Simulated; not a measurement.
**Run report: AlNi, single-point calculation**

AlNi (Pm-3m, 2 atoms in the cell), computed with DFT, r2SCAN, plane waves, PAW, no spin polarisation.

The structure derives from a Materials Project entry.

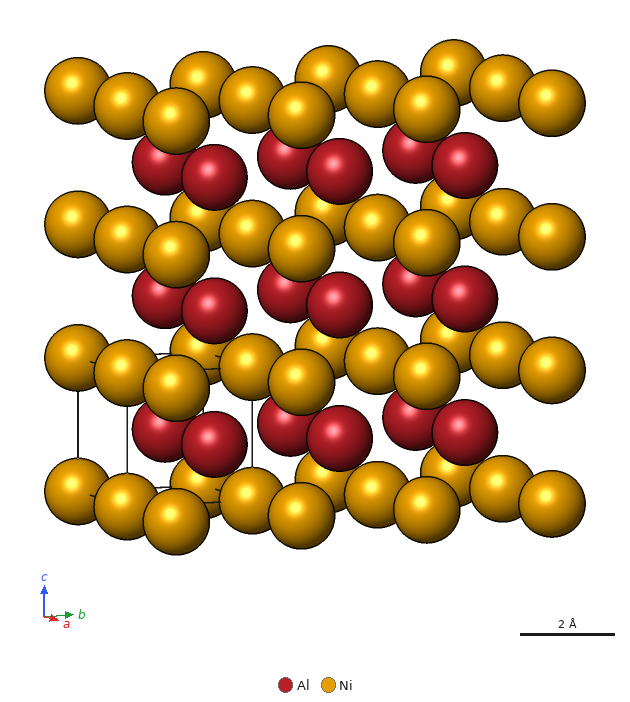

Figure 1. The structure as given in the input (spheres-only view of the cell of the calculation, repeated 2 × 3 × 3, seen slightly off an axis).

## Results in brief

| quantity | value |
| --- | --- |
| outcome | converged |
| space group (tolerance 0.01 Å) | Pm-3m (221) |
| electrons treated | 21 |
| free energy | −6387.0536 eV |
| Fermi energy | 14.171 eV |
| gap on the k-point mesh | none (metallic) |
| pressure | −0.02 GPa |
| largest force (length of the vector) | under 0.001 eV/Å |
| hardware | 1 thread of Arm Neoverse V2, 24 GiB of memory available, shared host |
| wall time | 15 s |
| peak memory | 0.44 GiB |

Settings chosen away from the usual ones: scf.occupations.width removed; scf.occupations.method set to tetrahedron (from gaussian). Warnings of the run: forces and stress from tetrahedron occupations may miss the slope of the energy. The run has no spin polarisation, so a magnetic state may lie lower.

## The input
```yaml
crystal:
  lattice:
    - [2.8631345224, 0.0, 0.0]
    - [0.0, 2.8631345224, 0.0]
    - [0.0, 0.0, 2.8631345224]
  atoms:
    - { symbol: Al, position: [0.5, 0.5, 0.5] }
    - { symbol: Ni, position: [0.0, 0.0, 0.0] }
basis:
  ecutwfc: 500
kpoints:
  mp_grid: { grid: [20, 20, 20] }
hamiltonian:
  xc: r2scan
scf:
  occupations: { method: tetrahedron }
output:
  forces: true
  eigenvalues: true
  stress: true
```

Launch command:
```bash
dft run input.yaml --threads 1 --pin off --max-ram 3072MiB --backend cpu --events-out ev --progress --plain --runs-dir out
```

## What the program printed
```
Warning: output.forces, output.stress, relax.cell or npt_langevin: where a Kohn–Sham band that disperses or a degenerate level is filled in part under the method tetrahedron, the forces or the stress that this run publishes need not agree with its energy (scf.occupations.method in the input reference, under Limitations); prefer a smearing scheme for the forces or the stress
Engine: dft, aarch64-unknown-linux-gnu
Pseudopotentials: kind: paw
Pseudopotential: Al, paw, valence charge 3, recommended cutoff 500 eV (meta_gga), Al.paw
Pseudopotential: Ni, paw, valence charge 18, recommended cutoff 500 eV (meta_gga), Ni.paw
Functional definition: r2SCAN
  parameter k0 = 0.174
  parameter k1 = 0.065
  parameter a1 = 4.9479
  exchange = r2scan_x(k0 = k0, k1 = k1, a1 = a1)
  correlation = r2scan_c
Crystal: 2 atoms, lattice volume = 23.471 Å³
Basis set: ecut = 500 eV, 619 PW (Γ), exchange–correlation on 96×96×96 points (64 copies of the dense FFT grid, shifted against one another)
Bands: 15, of which v1, the nominal top of the filled ones, is band 11 counted from 1 (10 counted from 0)
Symmetry: 48 space group operations
Space group: Pm-3m (ITA 221), of the structure as read, at distance tolerance 2.9e-5 Å
k-points: 286 of 8000
Non-local potential: Al, projectors of the file, l = 0: 2, l = 1: 2, l = 2: 1
Non-local potential: Ni, projectors of the file, l = 0: 3, l = 1: 2, l = 2: 3, l = 3: 1
PAW form: soft (Blöchl's): semilocal exchange-correlation on the pseudo side does not see the compensation charge
PAW frozen core: Al, regenerated for the run's functional (the file was generated under x = pbe(κ = 0.804, μ = 0.2195149727645171), c = pbe(β = 0.06672455060314922))
PAW frozen core: Ni, regenerated for the run's functional (the file was generated under x = pbe(κ = 0.804, μ = 0.2195149727645171), c = pbe(β = 0.06672455060314922))
PAW one-centre angular grid: Al, 302 points (default); XC on 160 Gauss nodes
PAW one-centre angular grid: Ni, 590 points (default); XC on 160 Gauss nodes
Initial density: superposition of atomic densities (neutral atoms: chi_scale 0, normalization atom), corrected by the library's trained network
Initial wavefunctions: pseudopotential atomic-orbital guess
Functional: x = r2scan, c = r2scan; τ floored in thin density (d = 2e-4 eV/Å³)
SCF iter   1: F=—  HF=-6387.001303 eV  |F-HF|=—  |Δ(HF+E_count)|=         —  Δρ=2.62e-2  dr2=1.23e-1  dr2_τ=5.92e-2  ethr=1.77e-3  ⟨swp⟩=5.1  Hψ=20947  notcnv=0
preconditioner: auto → none  [metal: no gap  n_scr=6 (ndim 8)  ℏωp=27.6 eV  f_vac=0.000  sad-step TF]
SCF iter   2: F=—  HF=-6387.063921 eV  |F-HF|=—  |Δ(HF+E_count)|=   6.26e-2  Δρ=1.85e-2  dr2=3.91e-2  dr2_τ=7.40e-4  ethr=5.88e-4  ⟨swp⟩=3.3  Hψ=10727  notcnv=0  defer=76
SCF iter   3: F=—  HF=-6387.054542 eV  |F-HF|=—  |Δ(HF+E_count)|=   9.38e-3  Δρ=5.58e-3  dr2=5.78e-3  dr2_τ=2.15e-5  ethr=1.86e-4  ⟨swp⟩=2.6  Hψ=7283  notcnv=0  defer=76
SCF iter   4: F=—  HF=-6387.053557 eV  |F-HF|=—  |Δ(HF+E_count)|=   9.86e-4  Δρ=1.23e-3  dr2=1.50e-4  dr2_τ=4.34e-6  ethr=2.75e-5  ⟨swp⟩=2.1  Hψ=5746  notcnv=0  defer=76
SCF iter   5: F=—  HF=-6387.053598 eV  |F-HF|=—  |Δ(HF+E_count)|=   4.13e-5  Δρ=1.11e-3  dr2=1.85e-4  dr2_τ=9.31e-7  ethr=7.14e-7  ⟨swp⟩=2.4  Hψ=7724  notcnv=0  defer=76
SCF iter   6: F=—  HF=-6387.053594 eV  |F-HF|=—  |Δ(HF+E_count)|=   3.76e-6  Δρ=2.95e-4  dr2=1.09e-5  dr2_τ=6.63e-8  ethr=7.14e-7  ⟨swp⟩=2.3  Hψ=6799  notcnv=0  defer=76
SCF iter   7: F=—  HF=-6387.053584 eV  |F-HF|=—  |Δ(HF+E_count)|=   1.02e-5  Δρ=8.50e-5  dr2=8.52e-7  dr2_τ=1.36e-8  ethr=5.17e-8  ⟨swp⟩=2.1  Hψ=6235  notcnv=0  defer=76
SCF iter   8: F=-6387.053584 eV  HF=-6387.053584 eV  |F-HF|=1.34e-8  |Δ(HF+E_count)|=   3.48e-7  Δρ=1.45e-5  dr2=2.55e-8  dr2_τ=5.95e-10  ethr=4.76e-10  ⟨swp⟩=4.1  Hψ=18982  notcnv=0
SCF 1 converged in 8 iterations: F = -6387.053584 eV  dr2 = 2.55e-8
  greatest PAW one-centre occupation: 1.001 electrons in one spin orbital (limit 2), on the Ni atom at site 1 (counted from 0), in its partial waves of l = 1
SCF converged after 8 iterations
Stability not checked: this state was not tested for a lower state beside it, because cold or Methfessel-Paxton smearing, or corrected tetrahedra, fill the levels in a way that the test cannot read (fill_not_monotonic; see scf.lower_state_search)
Free energy (F): -6387.053584 eV
Harris-Foulkes:  -6387.053584 eV  (|F-HF|=1.34e-8)
Internal energy: -6387.053582 eV  (E = F + TS)
E sigma→0 (E₀):  -6387.053584 eV
Entropy (-TS):   -0.000002 eV (-0.001 meV/atom)
Fermi energy:    14.170517 eV
--- Per-component energies (eV) ---
  E_band       = -355.709738
  E_kinetic    = 311.673088
  E_local      = -4429.191131  (includes V_loc(G=0)·N_el)
  E_nonlocal   = 652.152483
  E_hartree    = 1910.668897
  E_xc         = -117.374255
  E_vxc        = -151.371798  (∫ρ·V_xc dr)
  E_paw        = -2120.924467  (= ΣΔE_a)
  E_vpaw       = -570.735829  (= ΣTr[D̂ρ^β])
  E_aug_tail   = 0.000235  (compensation charges beyond the density's cutoff)
  E_vtau       = 10.438473  (kinetic-family band-sum trace: ∫τ·v_τ [+ j·A + Jᵃ·Aᵃ] dr)
  E_ewald      = -2593.698255
  E_core_change = -0.360177  (= ΣΔE_core)
  E_smearing   = -0.000002  (= −TS)
  E_closure    = -0.000000  (closes the sum)
  Σ components = -6387.053584   (vs F -6387.053584, Δ=0.00e0)
--- Forces (eV/Å), atoms counted from 1 ---
  atom   1  Al     0.00000000     0.00000000     0.00000000
  atom   2  Ni    -0.00000000     0.00000000    -0.00000000
  max |Σ_I F_I| component: 2.47e-31 eV/Å
--- Stress (GPa, compression-positive) ---
       -0.017138      -0.000000       0.000000
        0.000000      -0.017138       0.000000
        0.000000       0.000000      -0.017138
  P = ⅓ Tr σ = -0.0171 GPa (-0.171 kbar)
--- Band table (eV; the first three rows and the last of 286) ---
  k-point 0: bands = ["-92.8251", "-51.7484", "-51.7484", "-51.7484", "2.2780", "10.7233", "10.7233", "12.5360", "12.5360", "12.5360", "20.1117", "20.1117", "20.1117", "22.6176", "22.6176"]
  k-point 1: bands = ["-92.8250", "-51.7490", "-51.7483", "-51.7483", "2.3272", "10.7191", "10.7354", "12.5143", "12.5143", "12.5383", "19.4953", "20.1766", "20.1766", "22.6207", "23.1956"]
  k-point 2: bands = ["-92.8249", "-51.7509", "-51.7482", "-51.7482", "2.4744", "10.7004", "10.7709", "12.4526", "12.4526", "12.5449", "18.3460", "20.3680", "20.3680", "22.6297", "24.2172"]
  k-point 285: bands = ["-92.8201", "-51.7700", "-51.7700", "-51.7700", "9.7669", "9.7669", "9.7669", "13.1592", "13.1592", "16.1507", "16.1507", "16.1507", "18.7821", "18.8977", "18.8977"]
```

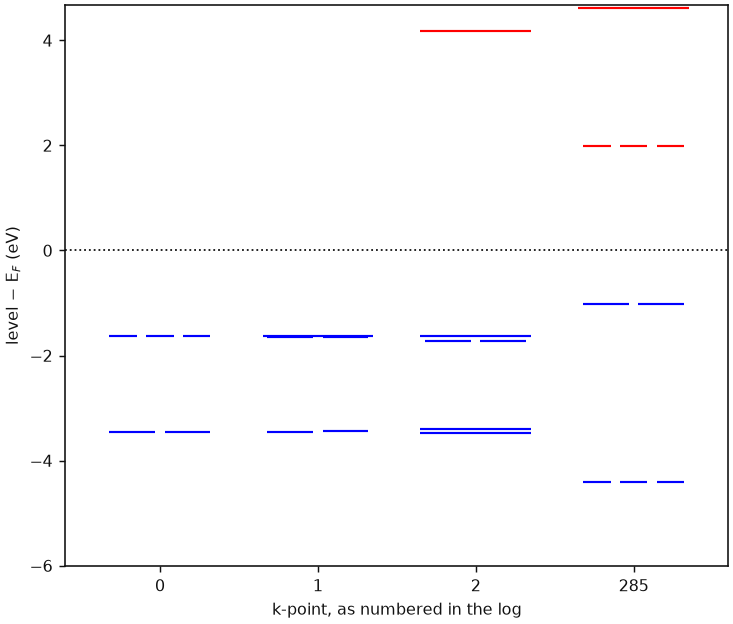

Figure 2. Kohn–Sham levels near the Fermi level (dotted) at the few k-points that the log prints; levels within 0.02 eV of each other stand side by side. The system is metallic on the full mesh.
